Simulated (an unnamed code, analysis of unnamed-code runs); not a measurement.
**Na2MoO4 (Fd-3m): Mo_Na, q = +1**

One charge state (+1) of a antisite in Na2MoO4 (Fd-3m), run in a cell of 56 host atoms with 1 Na taken out and 1 Mo put in.

Program: the unnamed code. Level of theory: plane-wave PAW DFT, PBEsol; relaxation and single points of a defect supercell at fixed charge in a uniform background. Results are calculated unless marked as measured.

## Step 1: Starting point

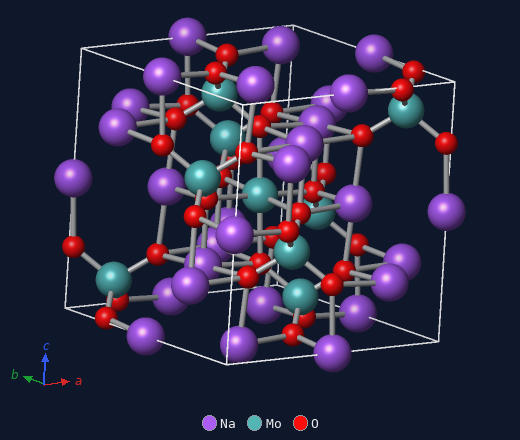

The cell as given, slightly off an axis (sodium purple, molybdenum teal, oxygen red). Some periodic images of atoms are drawn too.

The cell holds 56 atoms: 15 Na, 9 Mo and 32 O. Its edges and angles: a = 9.086 Å, b = 9.086 Å, c = 9.086 Å, α = 90.0°, β = 90.0°, γ = 90.0°. It derives from Na2MoO4 (space group Fd-3m). Nearest the centre at fractional (0.375, 0.625, 0.875): Mo14 at 0.00 Å, O54 at 2.39 Å, O44 at 2.39 Å, O25 at 2.39 Å, O34 at 2.39 Å, O50 at 2.39 Å, O30 at 2.39 Å, Na4 at 3.21 Å. The cell carries charge +1.

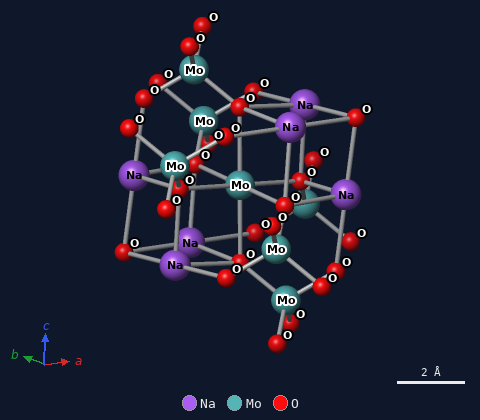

The atoms within 5 Å of the centre.

The host's dielectric constants go in as inputs: 2.94 for the electrons alone, 6.43 with the ions, from a response run on this crystal (DFPT, PBEsol) at that run's own cell.

The cell's shortest repeat is 9.1 Å.

## Step 2: Relaxation, PBEsol

Each atom starts 0.05 Å or so off its site in a random direction: a symmetric start keeps its symmetry, and would miss off-centre moves and Jahn–Teller distortions. Forces are taken at the zone centre alone. The cell holds 1 electron fewer than the neutral one, with a uniform background that keeps it neutral on the whole.

Input file qp1.relax_smeared/input.yaml:

```yaml
crystal:
  lattice:
    - [9.08595436, 0.0, 0.0]
    - [0.0, 9.08595436, 0.0]
    - [0.0, 0.0, 9.08595436]
  atoms:
    - { symbol: Na, position: [0.125, 0.125, 0.125] }
    - { symbol: Na, position: [0.125, 0.625, 0.625] }
    - { symbol: Na, position: [0.625, 0.125, 0.625] }
    - { symbol: Na, position: [0.625, 0.625, 0.125] }
    - { symbol: Na, position: [0.125, 0.375, 0.375] }
    - { symbol: Na, position: [0.125, 0.875, 0.875] }
    - { symbol: Na, position: [0.625, 0.375, 0.875] }
    - { symbol: Na, position: [0.625, 0.875, 0.375] }
    - { symbol: Na, position: [0.375, 0.375, 0.125] }
    - { symbol: Na, position: [0.375, 0.875, 0.625] }
    - { symbol: Na, position: [0.875, 0.375, 0.625] }
    - { symbol: Na, position: [0.875, 0.875, 0.125] }
    - { symbol: Na, position: [0.375, 0.125, 0.375] }
    - { symbol: Na, position: [0.375, 0.625, 0.875] }
    - { symbol: Na, position: [0.875, 0.125, 0.875] }
    - { symbol: Na, position: [0.875, 0.625, 0.375] }
    - { symbol: Mo, position: [0.0, 0.0, 0.5] }
    - { symbol: Mo, position: [0.0, 0.5, 0.0] }
    - { symbol: Mo, position: [0.5, 0.0, 0.0] }
    - { symbol: Mo, position: [0.5, 0.5, 0.5] }
    - { symbol: Mo, position: [0.25, 0.25, 0.75] }
    - { symbol: Mo, position: [0.25, 0.75, 0.25] }
    - { symbol: Mo, position: [0.75, 0.25, 0.25] }
    - { symbol: Mo, position: [0.75, 0.75, 0.75] }
    - { symbol: O, position: [0.36275191, 0.36275191, 0.86275191] }
    - { symbol: O, position: [0.36275191, 0.86275191, 0.36275191] }
    - { symbol: O, position: [0.86275191, 0.36275191, 0.36275191] }
    - { symbol: O, position: [0.86275191, 0.86275191, 0.86275191] }
    - { symbol: O, position: [0.38724809, 0.11275191, 0.11275191] }
    - { symbol: O, position: [0.38724809, 0.61275191, 0.61275191] }
    - { symbol: O, position: [0.88724809, 0.11275191, 0.61275191] }
    - { symbol: O, position: [0.88724809, 0.61275191, 0.11275191] }
    - { symbol: O, position: [0.11275191, 0.11275191, 0.38724809] }
    - { symbol: O, position: [0.11275191, 0.61275191, 0.88724809] }
    - { symbol: O, position: [0.61275191, 0.11275191, 0.88724809] }
    - { symbol: O, position: [0.61275191, 0.61275191, 0.38724809] }
    - { symbol: O, position: [0.11275191, 0.38724809, 0.11275191] }
    - { symbol: O, position: [0.11275191, 0.88724809, 0.61275191] }
    - { symbol: O, position: [0.61275191, 0.38724809, 0.61275191] }
    - { symbol: O, position: [0.61275191, 0.88724809, 0.11275191] }
    - { symbol: O, position: [0.13724809, 0.13724809, 0.86275191] }
    - { symbol: O, position: [0.13724809, 0.63724809, 0.36275191] }
    - { symbol: O, position: [0.63724809, 0.13724809, 0.36275191] }
    - { symbol: O, position: [0.63724809, 0.63724809, 0.86275191] }
    - { symbol: O, position: [0.13724809, 0.36275191, 0.63724809] }
    - { symbol: O, position: [0.13724809, 0.86275191, 0.13724809] }
    - { symbol: O, position: [0.63724809, 0.36275191, 0.13724809] }
    - { symbol: O, position: [0.63724809, 0.86275191, 0.63724809] }
    - { symbol: O, position: [0.38724809, 0.38724809, 0.38724809] }
    - { symbol: O, position: [0.38724809, 0.88724809, 0.88724809] }
    - { symbol: O, position: [0.88724809, 0.38724809, 0.88724809] }
    - { symbol: O, position: [0.88724809, 0.88724809, 0.38724809] }
    - { symbol: O, position: [0.36275191, 0.13724809, 0.63724809] }
    - { symbol: O, position: [0.36275191, 0.63724809, 0.13724809] }
    - { symbol: O, position: [0.86275191, 0.13724809, 0.13724809] }
    - { symbol: O, position: [0.86275191, 0.63724809, 0.63724809] }
  supercell: [1, 1, 1]
  defects: [{ substitution: { at: 13, symbol: Mo } }]
total_charge: 1
basis:
  ecutwfc: 420
  xc_grid: 2
hamiltonian:
  xc: pbesol
  pseudopotentials: { kind: paw, paw: { folder: soft_1 }, xc_functional: pbe }
kpoints:
  mp_grid: { grid: [1, 1, 1] }
scf:
  occupations: { method: fermi_dirac, width: 0.01 }
  max_iter: 100
output:
  forces: true
  charged_corrections: { epsilon: 2.94, static_epsilon: 6.43 }
relax:
  f_tol: 0.01
  max_steps: 80
  random_displacement: { amplitude: 0.05, seed: 7536 }
checkpoint:
  write: "../qp1.relax_smeared.run"
  compress: false
  write_wavefunctions: true
  write_every: 100000
```

Command:

```sh
$ dft run input.yaml --threads 4 --pin off --max-ram 11304MiB --backend cpu --events-out ev --progress --plain --runs-dir out
```

Numbers of over 12 decimals in the logs are rounded to 6 here.

The program printed:

```text
[... repeated set-up lines and file paths are left out, and long positions are rounded to six places ...]
Engine: dft, aarch64-unknown-linux-gnu
Pseudopotentials: kind: paw
Pseudopotential: Na, paw, valence charge 9, recommended cutoff 420 eV (normal), soft_1/Na.paw
Pseudopotential: Mo, paw, valence charge 14, recommended cutoff 420 eV (normal), soft_1/Mo.paw
Pseudopotential: O, paw, valence charge 6, recommended cutoff 420 eV (normal), soft_1/O.paw
Functional definition: PBEsol
  exchange = pbesol_x
  correlation = pbesol_c
Crystal: 56 atoms, lattice volume = 750.087 Å³
Basis set: ecut = 420 eV, 14771 PW (Γ), exchange–correlation on 128×128×128 points (8 copies of the dense FFT grid, shifted against one another)
Bands: 282, of which v1, the nominal top of the filled ones, is band 226 counted from 1 (225 counted from 0)
Symmetry: 1 space group operations
k-points: 1
Non-local potential: Na, projectors of the file, l = 0: 3, l = 1: 2, l = 2: 1
Non-local potential: Mo, projectors of the file, l = 0: 3, l = 1: 2, l = 2: 2, l = 3: 1
Non-local potential: O, projectors of the file, l = 0: 2, l = 1: 2, l = 2: 1
PAW form: soft (Blöchl's): semilocal exchange-correlation on the pseudo side does not see the compensation charge
PAW frozen core: Na, regenerated for the run's functional, and the local potential with it (the file was generated under x = pbe(κ = 0.804, μ = 0.219515), c = pbe(β = 0.066725))
PAW frozen core: Mo, regenerated for the run's functional, and the local potential with it (the file was generated under x = pbe(κ = 0.804, μ = 0.219515), c = pbe(β = 0.066725))
PAW frozen core: O, regenerated for the run's functional, and the local potential with it (the file was generated under x = pbe(κ = 0.804, μ = 0.219515), c = pbe(β = 0.066725))
PAW one-centre angular grid: Na, 110 points (default); XC on 64 Gauss nodes
PAW one-centre angular grid: Mo, 590 points (default); XC on 64 Gauss nodes
PAW one-centre angular grid: O, 110 points (default); XC on 64 Gauss nodes
Initial density: superposition of atomic densities (chi_scale 0.1, normalization cell, long waves kept (reshape's long-wave potential 0.19 eV rms))
Initial wavefunctions: pseudopotential atomic-orbital guess
Functional: x = pbesol(κ = 0.804, μ = 0.123457), c = pbesol(β = 0.046)
SCF iter   1: F=—  HF=-84244.394969 eV  |F-HF|=—  |Δ(HF+E_count)|=         —  Δρ=1.20e-1  dr2=1.81e2  ethr=3.10e-3  ⟨swp⟩=6.0  Hψ=944  notcnv=0  defer=22
preconditioner: auto → Resta (q_TF=auto, 2.507 Å⁻¹)  ε∞=4.1  [insulator: Δε(μ)=0.037 eV  Ē_g=12.453 eV  σ=0.010 eV  W_gap=0.72  n_scr=202 (ndim 8)  ℏωp=21.9 eV  f_vac=0.000  D(μ)=47.47/eV (n_scr^D=460)  ε∞_Penn≈4.1]
SCF iter   2: F=—  HF=-84208.431824 eV  |F-HF|=—  |Δ(HF+E_count)|=    3.60e1  Δρ=5.74e-2  dr2=4.65e1  ethr=3.10e-3  ⟨swp⟩=3.0  Hψ=559  notcnv=0  defer=46
SCF iter   3: F=—  HF=-84199.910809 eV  |F-HF|=—  |Δ(HF+E_count)|=    8.52e0  Δρ=4.12e-2  dr2=7.52e0  ethr=3.10e-3  ⟨swp⟩=3.0  Hψ=559  notcnv=0  defer=48
SCF iter   4: F=—  HF=-84197.657583 eV  |F-HF|=—  |Δ(HF+E_count)|=    2.25e0  Δρ=2.43e-2  dr2=2.51e0  ethr=1.66e-3  ⟨swp⟩=2.0  Hψ=551  notcnv=0  defer=48
SCF iter   5: F=—  HF=-84197.885593 eV  |F-HF|=—  |Δ(HF+E_count)|=   2.28e-1  Δρ=2.62e-2  dr2=2.37e0  ethr=5.55e-4  ⟨swp⟩=5.0  Hψ=471  notcnv=0  defer=48
SCF iter   6: F=—  HF=-84197.826547 eV  |F-HF|=—  |Δ(HF+E_count)|=   5.90e-2  Δρ=2.52e-2  dr2=2.42e0  ethr=5.25e-4  ⟨swp⟩=2.0  Hψ=551  notcnv=0  defer=48
SCF iter   7: F=—  HF=-84197.353799 eV  |F-HF|=—  |Δ(HF+E_count)|=   4.73e-1  Δρ=1.49e-2  dr2=8.43e-1  ethr=5.25e-4  ⟨swp⟩=2.0  Hψ=458  notcnv=0  defer=48
SCF iter   8: F=—  HF=-84197.390292 eV  |F-HF|=—  |Δ(HF+E_count)|=   3.65e-2  Δρ=2.02e-2  dr2=1.50e0  ethr=1.86e-4  ⟨swp⟩=2.0  Hψ=511  notcnv=0  defer=48
SCF iter   9: F=—  HF=-84197.395836 eV  |F-HF|=—  |Δ(HF+E_count)|=   5.54e-3  Δρ=2.07e-2  dr2=1.56e0  ethr=1.86e-4  ⟨swp⟩=3.0  Hψ=459  notcnv=0  defer=48
SCF iter  10: F=—  HF=-84197.272722 eV  |F-HF|=—  |Δ(HF+E_count)|=   1.23e-1  Δρ=1.27e-2  dr2=6.27e-1  ethr=1.86e-4  ⟨swp⟩=4.0  Hψ=467  notcnv=0  defer=48
SCF iter  11: F=—  HF=-84197.259832 eV  |F-HF|=—  |Δ(HF+E_count)|=   1.29e-2  Δρ=9.34e-3  dr2=2.98e-1  ethr=1.39e-4  ⟨swp⟩=1.0  Hψ=234  notcnv=0  defer=48
SCF iter  12: F=—  HF=-84197.249984 eV  |F-HF|=—  |Δ(HF+E_count)|=   9.85e-3  Δρ=9.10e-3  dr2=3.01e-1  ethr=6.59e-5  ⟨swp⟩=2.0  Hψ=235  notcnv=0  defer=48
SCF iter  13: F=—  HF=-84197.246192 eV  |F-HF|=—  |Δ(HF+E_count)|=   3.79e-3  Δρ=7.54e-3  dr2=2.16e-1  ethr=6.59e-5  ⟨swp⟩=1.0  Hψ=234  notcnv=0  defer=48
SCF iter  14: F=—  HF=-84197.245556 eV  |F-HF|=—  |Δ(HF+E_count)|=   6.35e-4  Δρ=7.14e-3  dr2=1.91e-1  ethr=4.79e-5  ⟨swp⟩=1.0  Hψ=234  notcnv=0  defer=48
SCF iter  15: F=—  HF=-84197.241386 eV  |F-HF|=—  |Δ(HF+E_count)|=   4.17e-3  Δρ=3.60e-3  dr2=4.91e-2  ethr=4.22e-5  ⟨swp⟩=1.0  Hψ=234  notcnv=0  defer=48
SCF iter  16: F=—  HF=-84197.240539 eV  |F-HF|=—  |Δ(HF+E_count)|=   8.46e-4  Δρ=2.23e-3  dr2=1.87e-2  ethr=1.09e-5  ⟨swp⟩=3.0  Hψ=236  notcnv=0  defer=48
SCF iter  17: F=—  HF=-84197.240380 eV  |F-HF|=—  |Δ(HF+E_count)|=   1.60e-4  Δρ=1.79e-3  dr2=1.21e-2  ethr=4.13e-6  ⟨swp⟩=1.0  Hψ=234  notcnv=0  defer=48
SCF iter  18: F=—  HF=-84197.240166 eV  |F-HF|=—  |Δ(HF+E_count)|=   2.13e-4  Δρ=8.64e-4  dr2=2.77e-3  ethr=2.69e-6  ⟨swp⟩=1.0  Hψ=234  notcnv=0  defer=48
SCF iter  19: F=—  HF=-84197.240116 eV  |F-HF|=—  |Δ(HF+E_count)|=   5.09e-5  Δρ=4.98e-4  dr2=9.23e-4  ethr=6.13e-7  ⟨swp⟩=1.0  Hψ=234  notcnv=0  defer=48
SCF iter  20: F=—  HF=-84197.248333 eV  |F-HF|=—  |Δ(HF+E_count)|=   8.22e-3  Δρ=1.04e-4  dr2=3.57e-5  ethr=2.04e-7  ⟨swp⟩=2.0  Hψ=465  notcnv=0  defer=48
SCF iter  21: F=—  HF=-84197.248333 eV  |F-HF|=—  |Δ(HF+E_count)|=   8.11e-8  Δρ=3.65e-5  dr2=4.77e-6  ethr=7.89e-9  ⟨swp⟩=1.0  Hψ=234  notcnv=0  defer=48
SCF iter  22: F=—  HF=-84197.248333 eV  |F-HF|=—  |Δ(HF+E_count)|=   4.46e-7  Δρ=3.48e-5  dr2=4.02e-6  ethr=5.53e-10  ⟨swp⟩=3.0  Hψ=732  notcnv=0
SCF iter  23: F=-84197.248333 eV  HF=-84197.248333 eV  |F-HF|=2.84e-8  |Δ(HF+E_count)|=   1.29e-7  Δρ=3.89e-6  dr2=5.63e-8  ethr=5.53e-10  ⟨swp⟩=2.0  Hψ=700  notcnv=0
SCF 1 converged in 23 iterations: F = -84197.248333 eV  dr2 = 5.63e-8
  greatest PAW one-centre occupation: 0.999 electrons in one spin orbital (limit 2), on the Na atom at site 15 (counted from 0), in its partial waves of l = 0
relax step   1: F+E_penalty+E_count = -84197.24833322 eV  Δ(F+E_penalty+E_count) = +0.000e0 eV  max|allowed force component| = 5.652e0 eV/Å  Δτ_max = 0.0000 Å  (23 SCF iters, dr2 threshold 2.50e-6 eV, accepted)
[... the SCF cycles and remarks between the steps are left out from here to the last step ...]
[...]
SCF iter  13: F=—  HF=-84200.539075 eV  |F-HF|=—  |Δ(HF+E_count)|=   2.24e-7  Δρ=3.88e-5  dr2=1.18e-5  ethr=1.01e-9  ⟨swp⟩=2.0  Hψ=241  notcnv=0  defer=43  recentre
SCF iter  14: F=—  HF=-84200.539074 eV  |F-HF|=—  |Δ(HF+E_count)|=   1.81e-7  Δρ=1.46e-5  dr2=3.76e-6  ethr=1.01e-9  ⟨swp⟩=1.0  Hψ=239  notcnv=0  defer=43
SCF iter  15: F=—  HF=-84200.539074 eV  |F-HF|=—  |Δ(HF+E_count)|=   9.31e-9  Δρ=2.17e-5  dr2=4.78e-6  ethr=8.33e-10  ⟨swp⟩=1.0  Hψ=239  notcnv=0  defer=43
SCF iter  16: F=—  HF=-84200.539074 eV  |F-HF|=—  |Δ(HF+E_count)|=   1.04e-7  Δρ=1.30e-5  dr2=2.56e-6  ethr=8.33e-10  ⟨swp⟩=1.0  Hψ=239  notcnv=0  defer=43
SCF iter  17: F=—  HF=-84200.539074 eV  |F-HF|=—  |Δ(HF+E_count)|=   4.84e-8  Δρ=1.13e-5  dr2=2.11e-6  ethr=5.67e-10  ⟨swp⟩=1.0  Hψ=239  notcnv=0  defer=43
SCF iter  18: F=—  HF=-84200.539074 eV  |F-HF|=—  |Δ(HF+E_count)|=   3.80e-8  Δρ=1.11e-5  dr2=1.69e-6  ethr=4.67e-10  ⟨swp⟩=1.0  Hψ=239  notcnv=0  defer=43
SCF iter  19: F=—  HF=-84200.539074 eV  |F-HF|=—  |Δ(HF+E_count)|=   1.04e-7  Δρ=7.63e-6  dr2=8.33e-7  ethr=3.74e-10  ⟨swp⟩=2.0  Hψ=242  notcnv=0  defer=43
SCF iter  20: F=—  HF=-84200.539074 eV  |F-HF|=—  |Δ(HF+E_count)|=   2.16e-8  Δρ=7.19e-6  dr2=6.89e-7  ethr=1.84e-10  ⟨swp⟩=1.0  Hψ=239  notcnv=0  defer=43
SCF iter  21: F=—  HF=-84200.539074 eV  |F-HF|=—  |Δ(HF+E_count)|=   7.77e-9  Δρ=9.26e-6  dr2=6.80e-7  ethr=1.52e-10  ⟨swp⟩=2.0  Hψ=242  notcnv=0  defer=43
SCF iter  22: F=—  HF=-84200.539074 eV  |F-HF|=—  |Δ(HF+E_count)|=   2.70e-8  Δρ=4.94e-6  dr2=3.54e-7  ethr=1.50e-10  ⟨swp⟩=1.0  Hψ=239  notcnv=0  defer=43
SCF iter  23: F=—  HF=-84200.539074 eV  |F-HF|=—  |Δ(HF+E_count)|=   3.58e-9  Δρ=4.52e-6  dr2=2.92e-7  ethr=7.84e-11  ⟨swp⟩=1.0  Hψ=239  notcnv=0  defer=43
SCF iter  24: F=—  HF=-84200.539074 eV  |F-HF|=—  |Δ(HF+E_count)|=   5.49e-9  Δρ=5.93e-6  dr2=3.45e-7  ethr=6.47e-11  ⟨swp⟩=1.0  Hψ=239  notcnv=0  defer=43
SCF iter  25: F=—  HF=-84200.539074 eV  |F-HF|=—  |Δ(HF+E_count)|=   3.62e-9  Δρ=3.89e-6  dr2=2.45e-7  ethr=6.47e-11  ⟨swp⟩=1.0  Hψ=239  notcnv=0  defer=43
SCF iter  26: F=—  HF=-84200.539074 eV  |F-HF|=—  |Δ(HF+E_count)|=   1.05e-9  Δρ=3.26e-6  dr2=2.12e-7  ethr=5.42e-11  ⟨swp⟩=1.0  Hψ=239  notcnv=0  defer=43
SCF iter  27: F=—  HF=-84200.539074 eV  |F-HF|=—  |Δ(HF+E_count)|=  8.29e-10  Δρ=3.74e-6  dr2=2.17e-7  ethr=4.70e-11  ⟨swp⟩=1.0  Hψ=239  notcnv=0  defer=43
SCF iter  28: F=—  HF=-84200.539074 eV  |F-HF|=—  |Δ(HF+E_count)|=  6.40e-10  Δρ=3.30e-6  dr2=1.95e-7  ethr=4.70e-11  ⟨swp⟩=1.0  Hψ=239  notcnv=0  defer=43
SCF iter  29: F=—  HF=-84200.539074 eV  |F-HF|=—  |Δ(HF+E_count)|=   1.24e-9  Δρ=2.92e-6  dr2=1.68e-7  ethr=4.32e-11  ⟨swp⟩=1.0  Hψ=239  notcnv=0  defer=43
SCF iter  30: F=—  HF=-84200.539074 eV  |F-HF|=—  |Δ(HF+E_count)|=   2.07e-9  Δρ=3.07e-6  dr2=1.52e-7  ethr=3.72e-11  ⟨swp⟩=2.0  Hψ=240  notcnv=0  defer=43
SCF iter  31: F=—  HF=-84200.539074 eV  |F-HF|=—  |Δ(HF+E_count)|=   1.66e-9  Δρ=3.18e-6  dr2=1.49e-7  ethr=3.37e-11  ⟨swp⟩=1.0  Hψ=239  notcnv=0  defer=43
SCF iter  32: F=—  HF=-84200.539074 eV  |F-HF|=—  |Δ(HF+E_count)|=   2.12e-9  Δρ=2.53e-6  dr2=1.19e-7  ethr=3.31e-11  ⟨swp⟩=1.0  Hψ=239  notcnv=0  defer=43
SCF iter  33: F=-84200.539074 eV  HF=-84200.539074 eV  |F-HF|=8.24e-8  |Δ(HF+E_count)|=   1.95e-9  Δρ=2.19e-6  dr2=9.28e-8  ethr=2.21e-11  ⟨swp⟩=3.0  Hψ=514  notcnv=0
SCF 6 converged in 33 iterations: F = -84200.539074 eV  dr2 = 9.28e-8
relax step   6: F+E_penalty+E_count = -84200.53907396 eV  Δ(F+E_penalty+E_count) = -2.227e-4 eV  max|allowed force component| = 2.435e-3 eV/Å  Δτ_max = 0.0032 Å  (33 SCF iters, accepted)
NSCF: frozen V_eff on 1 k-points
the band table was solved once a step of the walk had ended and its energy, with any forces and stress, was formed, with the checks that follow a solve (1030 applications of the Hamiltonian). They found nothing against the state; [...]
SCF converged after 33 iterations
Free energy (F): -84200.539074 eV
Harris-Foulkes:  -84200.539074 eV  (|F-HF|=8.24e-8)
Internal energy: -84200.508023 eV  (E = F + TS)
E sigma→0 (E₀):  -84200.523549 eV
Entropy (-TS):   -0.031051 eV (-0.554 meV/atom)
Fermi energy:    7.801251 eV
--- Per-component energies (eV) ---
  E_band       = -5510.719139
  E_kinetic    = 10836.969922
  E_local      = -44085.523426  (includes V_loc(G=0)·N_el)
  E_nonlocal   = 7192.843187
  E_hartree    = 15180.931391
  E_xc         = -4362.176630
  E_vxc        = -5549.535192  (∫ρ·V_xc dr)
  E_paw        = -37640.522477  (= ΣΔE_a)
  E_vpaw       = -4267.366030  (= ΣTr[D̂ρ^β])
  E_aug_tail   = 0.025481  (compensation charges beyond the density's cutoff)
  E_ewald      = -31326.888791
  E_core_change = 3.833320  (= ΣΔE_core)
  E_smearing   = -0.031051  (= −TS)
  E_closure    = 0.000000  (closes the sum)
  E_deformation_potential = 14.187169  (in the stress; not in F)
  Σ components = -84200.539074   (vs F -84200.539074, Δ=0.00e0)
--- Forces (eV/Å), atoms counted from 1 ---
  atom   1  Na    -0.00016698     0.00003566     0.00054590
  atom   2  Na    -0.00009418    -0.00015729    -0.00019608
  [... 1 atom left out ...]
  atom   4  Na     0.00023607     0.00024125    -0.00000908
  [... 2 atoms left out ...]
  atom   7  Na     0.00002137    -0.00044733    -0.00037460
  [... 1 atom left out ...]
  atom   9  Na    -0.00050582    -0.00025173     0.00022067
  [... 4 atoms left out ...]
  atom  14  Mo     0.00037921    -0.00012088    -0.00034157
  [... 10 atoms left out ...]
  atom  25  O     -0.00135222    -0.00035546    -0.00009471
  [... 4 atoms left out ...]
  atom  30  O      0.00004223    -0.00043073    -0.00005654
  [... 3 atoms left out ...]
  atom  34  O      0.00043515    -0.00095657     0.00017323
  [... 9 atoms left out ...]
  atom  44  O      0.00025175     0.00071502     0.00005209
  [... 5 atoms left out ...]
  atom  50  O      0.00072794    -0.00030173     0.00049753
  [... 3 atoms left out ...]
  atom  54  O     -0.00012302     0.00031973    -0.00032387
  [... 2 atoms left out ...]
  max |Σ_I F_I| component: 4.79e-5 eV/Å
--- Charged-cell corrections in eV (Makov–Payne, q = +1.000 e, ε = 6.430) ---
  F (periodic)     = -84200.539074  (uncorrected; the corrections below are reported, never added to it)
  E_corr1          = +0.349659  (monopole, q²α_M/2εL)
  F Makov-Payne    = -84200.189415  (F + E_corr1; no measured alignment; for a localised charge, not one spread in a band: unchecked)
  no potential alignment in this run, which stands beside a crystal: run the host's input off dft write-host-input, and read the two finished runs by dft place-levels (neither reads a slab, a wire or a sheet, whose cell leaves a vacuum)
--- Band table (eV) ---
  k-point 0: bands = ["-55.6889", "-55.6884", "-55.6883", "-55.6881", [... 274 left out ...] "14.1800", "14.3073", "14.3075", "14.3722"]
--- Relaxed structure (6 steps of the walk, 6 accepted, 0 SCFs on fresh bases) ---
  F+E_penalty+E_count = -84200.53907396 eV   max|allowed force component| = 2.435e-3 eV/Å
  atoms:
    - { symbol: Na, position: [0.122746, 0.125370, 0.127582] }
    - { symbol: Na, position: [0.122424, 0.628911, 0.622799] }
    [... 1 atom left out ...]
    - { symbol: Na, position: [0.627543, 0.621817, 0.127938] }
    [... 2 atoms left out ...]
    - { symbol: Na, position: [0.627576, 0.372816, 0.878891] }
    [... 1 atom left out ...]
    - { symbol: Na, position: [0.378541, 0.372799, 0.127926] }
    [... 4 atoms left out ...]
    - { symbol: Mo, position: [0.374983, 0.625371, 0.875360] }
    [... 10 atoms left out ...]
    - { symbol: O, position: [0.359639, 0.397519, 0.859984] }
    [... 4 atoms left out ...]
    - { symbol: O, position: [0.390375, 0.609990, 0.647501] }
    [... 3 atoms left out ...]
    - { symbol: O, position: [0.147122, 0.610031, 0.890748] }
    [... 9 atoms left out ...]
    - { symbol: O, position: [0.602839, 0.640735, 0.859974] }
    [... 5 atoms left out ...]
    - { symbol: O, position: [0.390331, 0.853224, 0.890721] }
    [... 3 atoms left out ...]
    - { symbol: O, position: [0.359612, 0.640737, 0.103225] }
    [... 2 atoms left out ...]
```

Elapsed: 76 s, on 4 threads of Arm Neoverse V1, shared host; peak memory 0.99 GiB; 4.7 min of CPU time.

[end of part 1 of 2]

[Logs are printed without paths, hosts, clocks, repeated set-up lines and the standing remarks that a program may print on its own settings, such as how far it seeks lower states.]

[Hosts, paths, dates, database ids (printed as entryN), source tags and the programs' standing remarks are cut or masked in the printed files.]

[A defect's name tells the site on which it was built; relaxed atoms can leave that site.]

[For some hosts the program warned that the k-mesh of the response run may be too coarse for force constants and the static dielectric constant; such warnings are not shown here.]
